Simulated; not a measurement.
# ZnSe: band gap against volume

Stilleite (ZnSe) in the cubic space group F4̄3m; a = 5.667 Å. The volume was set and the cell shape and atoms relaxed; bands by the unnamed code with r²SCAN and spin–orbit coupling. The gap is that between the band edges, searched over the whole zone.

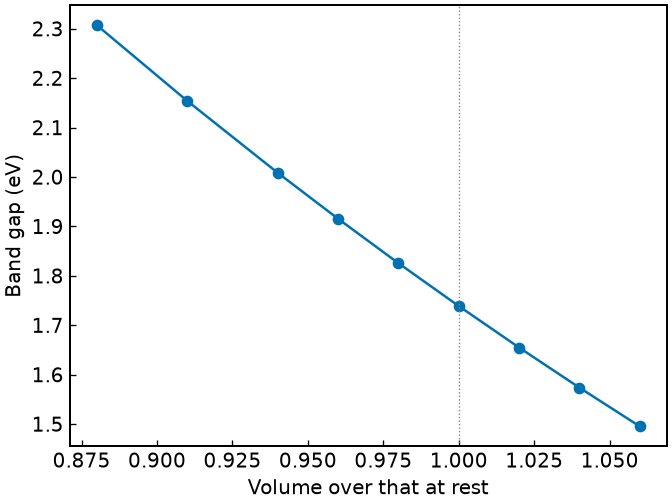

Around the cell at rest the gap narrows as the crystal expands: dE_g/d(ln V) is −4.3 eV, or 65 meV/GPa. The gap is direct, at Γ, at every volume shown. The gap itself is probably too small, as r²SCAN gaps mostly are.

Unless a measurement is named, the values are calculated.

Wall times in the study that this comes from, which may hold more runs than are used here (unnamed code, r2SCAN, spin-orbit, ZnSe, 2 atoms, k-mesh 6×6×6, cutoff 500 eV), all on 4 threads of Intel Xeon at 2.50GHz (Skylake/Cascade Lake), shared host:

| run | dense mesh | runs | wall time |
| --- | --- | --- | --- |
| SCF | – | 10 | 12 to 27 s each |
| cell relaxation | – | 2 | 39 to 58 s each |
| SCF, dense-mesh levels and bands, from a saved state | 12×12×12 | 4 | 48 to 51 s each |
| SCF and states at listed k-points, from a saved state | – | 9 | 37 to 51 s each |
| SCF, dense-mesh levels and bands, from a saved state | 14×14×14 | 5 | 47 to 56 s each |

Each time is that of one step. Some steps read the files of earlier runs, which need not all be listed here.
